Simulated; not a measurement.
The system is GdSi2Ir2, space group I4/mmm.

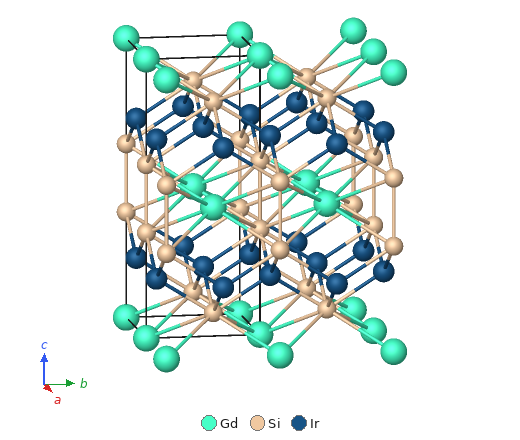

The structure (gadolinium teal, silicon light orange, iridium blue). 2×2×1 conventional cells are drawn. Some periodic images of atoms are drawn too.

It takes space group I4/mmm (No. 139, tetragonal). The conventional cell has a = 4.095 Å, b = 4.095 Å, c = 10.073 Å, α = 90.00°, β = 90.00°, γ = 90.00°. Nearest to Gd lie 10 Si at 3.15 to 3.81 Å and 8 Ir at 3.25 Å. Nearest to Si lie 4 Ir at 2.42 Å and 1 Si at 2.46 Å and 5 Gd at 3.15 to 3.81 Å. Ir has 4 Si at 2.42 Å and 4 Ir at 2.90 Å and 4 Gd at 3.25 Å nearest. Farther neighbours are not listed.

```cif
data_structure
_symmetry_space_group_name_H-M 'P 1'
_symmetry_Int_Tables_number 1
_cell_length_a 5.8094
_cell_length_b 5.8094
_cell_length_c 5.8094
_cell_angle_alpha 138.729
_cell_angle_beta 138.729
_cell_angle_gamma 59.789
_cell_volume 84.45
loop_
_atom_site_label
_atom_site_type_symbol
_atom_site_fract_x
_atom_site_fract_y
_atom_site_fract_z
_atom_site_occupancy
Gd1 Gd 0.00000 0.00000 0.00000 1
Si2 Si 0.62208 0.62208 0.00000 1
Si3 Si 0.37792 0.37792 0.00000 1
Ir4 Ir 0.25000 0.75000 0.50000 1
Ir5 Ir 0.75000 0.25000 0.50000 1
```

Level of theory: PBE with U = 6 eV on Gd f; plane-wave spin-polarised DFT, collinear, PAW, self-consistent single point; PAW set soft_1. Settings: cutoff 420 eV, 10×10×10 k-mesh, Fermi-Dirac occupations, smearing width 0.05 eV, search for lower states off, initial order ferro +, supercell matrix ([1, 0, 0], [0, 1, 0], [0, 0, 1]), start orbitals atoms, PAW set soft 1, starting moments 7 0 0 0 0 μB. The run is spin-polarised. Functional: PBE with U = 6 eV on Gd f. The cell is a computed entry of a database, at its computed volume; whether it is the phase that this substance takes at low temperature was not checked, so the results belong to this structure alone. The program's own search for lower states was off in the run that this rests on. The 4f shell is half filled, so it carries no orbital moment to first order.

What does the calculation give for the site moment?

By Hund's rule a half-filled 4f shell holds seven parallel spins, so Gd carries about 7 μB. The site moments add up to 7.08 μB, near the cell's 7.20 μB; the rest lies between the atoms. Symmetry leaves 3 kinds of site among the 5 atoms, and equivalent atoms carry values of equal size. Of the site moment by atom, the largest in size is 7.09 μB, on Gd1.

Site moment by atom:

| atom | site moment (μB) |
| --- | --- |
| Gd1 | 7.09 |
| Si2 | -0.01 |
| Si3 | -0.01 |
| Ir4 | 0.00 |
| Ir5 | 0.00 |

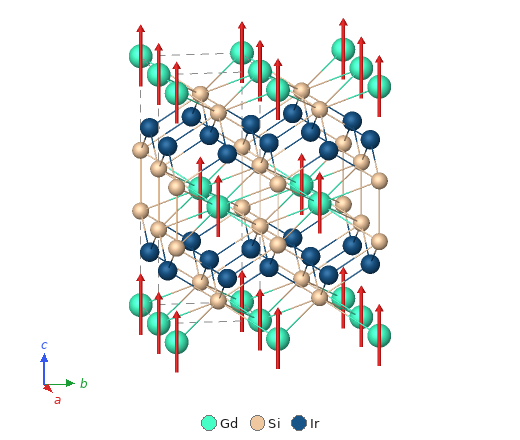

Site moment as arrows, the longest 7.09 μB. Up and down stand for the sign. Arrows give size and sign along the axis of quantisation, drawn up and down the page. 2×2×1 conventional cells are drawn.

Measured cost: 14 s on 4 threads of Arm Neoverse V2, shared host (SCF, PBE+U, spin-polarised, GdSi2Ir2, 5 atoms, k-mesh 10×10×10, cutoff 420 eV).

[Logs and program files are shortened in this print: banners, set-up blocks, solver, clock and traceback lines can be left out without a mark of their own.]

[Logs are printed without paths, hosts, clocks, repeated set-up lines and the standing remarks that a program may print on its own settings, such as how far it seeks lower states.]

[Hosts, paths, dates, database ids (printed as entryN), source tags and the programs' standing remarks are cut or masked in the printed files.]

[Where a cell is said to come from a database of computed structures, the database is the Materials Project.]
